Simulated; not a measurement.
# Energy of GaSb along a strain of the cell

System: GaSb (F222, 2 atoms in the cell).
Method: DFT PBE, scalar-relativistic, plane waves, PAW, PAW set soft_1, no spin polarisation.

The 6 runs differ only in the geometry, by a strain of the cell at fixed fractional positions. Against run 3, the strain is εxx = −0.55 η, εyy = η and εzz = −0.41 η. The structure derives from an entry of the Crystallography Open Database.

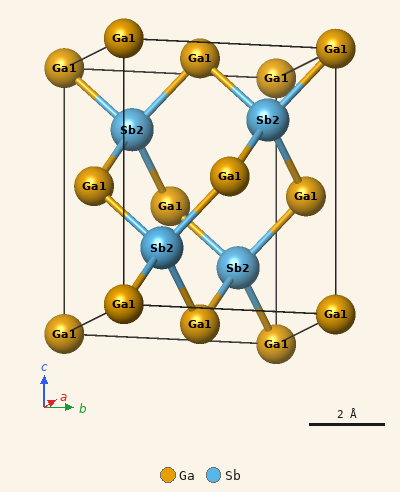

Figure 1. The structure of run 3 (ball-and-stick view of the cell 4 times as large as that of the calculation, set on its symmetry axes, seen at an oblique angle; atoms are numbered from 1 in the order of the input).

**Input of run 3**
```yaml
crystal:
  lattice:
    - [0.0, 2.9931249682, 3.6302476452]
    - [2.6981003489, 0.0, 3.6302476452]
    - [2.6981003489, 2.9931249682, 0.0]
  atoms:
    - { symbol: Ga, position: [0.0, 0.0, 0.0] }
    - { symbol: Sb, position: [0.75, 0.75, 0.75] }
basis:
  ecutwfc: 420
kpoints:
  mp_grid: { grid: [12, 12, 12] }
hamiltonian:
  xc: pbe
  pseudopotentials: { kind: paw, paw: { folder: soft_1 } }
scf:
  occupations: { method: gaussian, width: 0.15 }
output:
  forces: true
  stress: true
  eigenvalues: true
```

Command:
```bash
dft run input.yaml --threads 1 --pin off --max-ram 2048MiB --backend cpu --events-out ev --progress --plain --runs-dir out
```

Run 4 differs from it as follows:
```diff
-    - [0.0, 2.9931249682, 3.6302476452]
-    - [2.6981003489, 0.0, 3.6302476452]
-    - [2.6981003489, 2.9931249682, 0.0]
+    - [0.0, 3.1071576541, 3.5732313022]
+    - [2.641084006, 0.0, 3.5732313022]
+    - [2.641084006, 3.1071576541, 0.0]
```

**Results, with one run withheld**

| run | strain parameter η (%) | free energy per atom, from the lowest run given (meV) | pressure (GPa) |
| --- | --- | --- | --- |
| 1 | −7.6093 | 118.59 | 1.43 |
| 2 | −3.7994 | 79.16 | 1.16 |
| 3 | 0.0000 | 42.82 | 0.81 |
| 4 | 3.8098 | ? | ? |
| 5 | 7.6196 | 0.00 | 0.26 |
| 6 | 15.2289 | 14.87 | 0.01 |

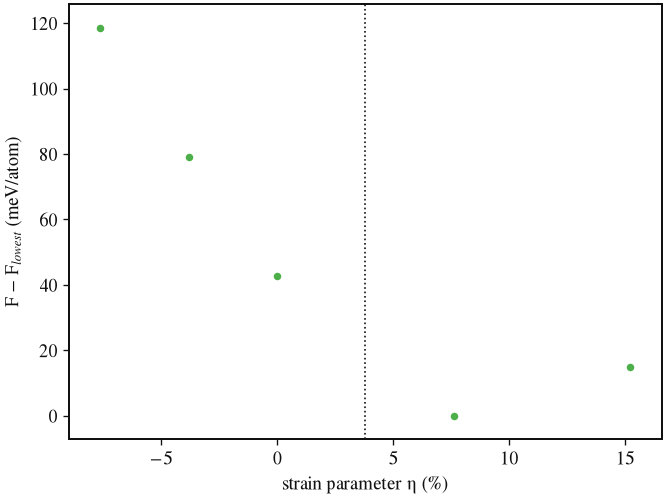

Figure 2. Free energy per atom of the runs given; the dotted line marks run 4.

Fit the runs given and predict run 4.

A cubic polynomial in the coordinate, fitted to the 5 runs given, misses them by at most 0.53 meV per atom. With x = η − 2.2880, it reads F = 25.68 − 6.9702 x + 0.34487 x² + 0.009999 x³ (meV per atom). At run 4 it gives 15.91 meV per atom, and the run itself gives 15.09. The fit has its minimum at η = 9.8841 %. So low a polynomial doesn't follow these energies more closely.

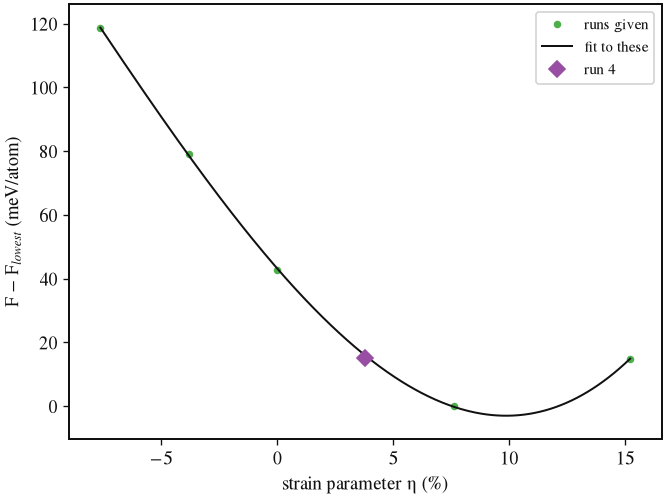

Figure 3. The fit and the withheld run.

**Output, shortened to warnings, some set-up lines, iterations and results (run 4)**
```
Basis set: ecut = 420 eV, 1149 PW (Γ), exchange–correlation on 64×60×60 points (8 copies of the dense FFT grid, shifted against one another)
Symmetry: 4 space group operations
k-points: 280 of 1728 (time reversal used)
Initial density: superposition of atomic densities (chi_scale 0.1, normalization cell, long waves kept (reshape's long-wave potential 0.00 eV rms))
[...]
SCF iter   1: F=—  HF=-10267.668702 eV  |F-HF|=—  |Δ(HF+E_count)|=         —  Δρ=2.91e-2  dr2=3.46e-1  ethr=3.10e-3  ⟨swp⟩=5.9  Hψ=26292  notcnv=0
SCF iter   2: F=—  HF=-10267.639170 eV  |F-HF|=—  |Δ(HF+E_count)|=   2.95e-2  Δρ=1.77e-2  dr2=1.54e-1  ethr=1.24e-3  ⟨swp⟩=1.2  Hψ=7345  notcnv=0
SCF iter   3: F=—  HF=-10267.615093 eV  |F-HF|=—  |Δ(HF+E_count)|=   2.41e-2  Δρ=3.00e-3  dr2=1.16e-2  ethr=5.51e-4  ⟨swp⟩=2.6  Hψ=6943  notcnv=0
SCF iter   4: F=—  HF=-10267.616180 eV  |F-HF|=—  |Δ(HF+E_count)|=   1.09e-3  Δρ=2.85e-3  dr2=4.31e-3  ethr=4.15e-5  ⟨swp⟩=2.0  Hψ=7562  notcnv=0
SCF iter   5: F=—  HF=-10267.615007 eV  |F-HF|=—  |Δ(HF+E_count)|=   1.17e-3  Δρ=9.25e-4  dr2=9.76e-4  ethr=1.54e-5  ⟨swp⟩=2.0  Hψ=6521  notcnv=0
SCF iter   6: F=—  HF=-10267.615577 eV  |F-HF|=—  |Δ(HF+E_count)|=   5.70e-4  Δρ=2.70e-4  dr2=3.05e-5  ethr=3.49e-6  ⟨swp⟩=2.0  Hψ=6168  notcnv=0
SCF iter   7: F=—  HF=-10267.615652 eV  |F-HF|=—  |Δ(HF+E_count)|=   7.53e-5  Δρ=7.22e-5  dr2=2.88e-6  ethr=1.09e-7  ⟨swp⟩=2.5  Hψ=8211  notcnv=0
SCF iter   8: F=—  HF=-10267.615657 eV  |F-HF|=—  |Δ(HF+E_count)|=   5.19e-6  Δρ=1.78e-5  dr2=1.01e-7  ethr=1.03e-8  ⟨swp⟩=2.0  Hψ=7588  notcnv=0
SCF iter   9: F=-10267.615658 eV  HF=-10267.615658 eV  |F-HF|=5.48e-8  |Δ(HF+E_count)|=   1.95e-7  Δρ=5.75e-6  dr2=1.92e-8  ethr=3.57e-10  ⟨swp⟩=6.6  Hψ=24133  notcnv=0
SCF 1 converged in 9 iterations: F = -10267.615658 eV  dr2 = 1.92e-8
SCF converged after 9 iterations
Free energy (F): -10267.615658 eV
Harris-Foulkes:  -10267.615658 eV  (|F-HF|=5.48e-8)
Internal energy: -10267.611130 eV  (E = F + TS)
E sigma→0 (E₀):  -10267.613394 eV
Entropy (-TS):   -0.004528 eV (-2.264 meV/atom)
Fermi energy:    7.654587 eV
--- Per-component energies (eV) ---
  E_band       = -264.418487
  E_kinetic    = 273.861756
  E_local      = -3360.791811  (includes V_loc(G=0)·N_el)
  E_nonlocal   = 295.854112
  E_hartree    = 1717.098831
  E_xc         = -161.149721
  E_vxc        = -145.369507  (∫ρ·V_xc dr)
  E_paw        = -6534.178560  (= ΣΔE_a)
  E_vpaw       = -762.171609  (= ΣTr[D̂ρ^β])
  E_aug_tail   = -0.000076  (compensation charges beyond the density's cutoff)
  E_ewald      = -2498.305661
  E_smearing   = -0.004528  (= −TS)
  E_closure    = -0.000000  (closes the sum)
  Σ components = -10267.615658   (vs F -10267.615658, Δ=0.00e0)
--- Forces (eV/Å), atoms counted from 1 ---
  atom   1  Ga     0.00000000     0.00000000     0.00000000
  atom   2  Sb     0.00000000     0.00000000     0.00000000
  max |Σ_I F_I| component: 0.00e0 eV/Å
--- Stress (GPa, compression-positive) ---
        4.153983       0.000000       0.000000
        0.000000       3.171509       0.000000
        0.000000       0.000000      -5.803259
  P = ⅓ Tr σ = 0.5074 GPa (5.074 kbar)
```

Run times: 6 timed runs behind this (PBE single point; inputs of 2 atoms) needed 13 to 15 s of wall time each (median 13 s), on one thread of Intel Xeon 6975P-C (Granite Rapids). The hosts were shared, so the times are rough. The program was a development build.
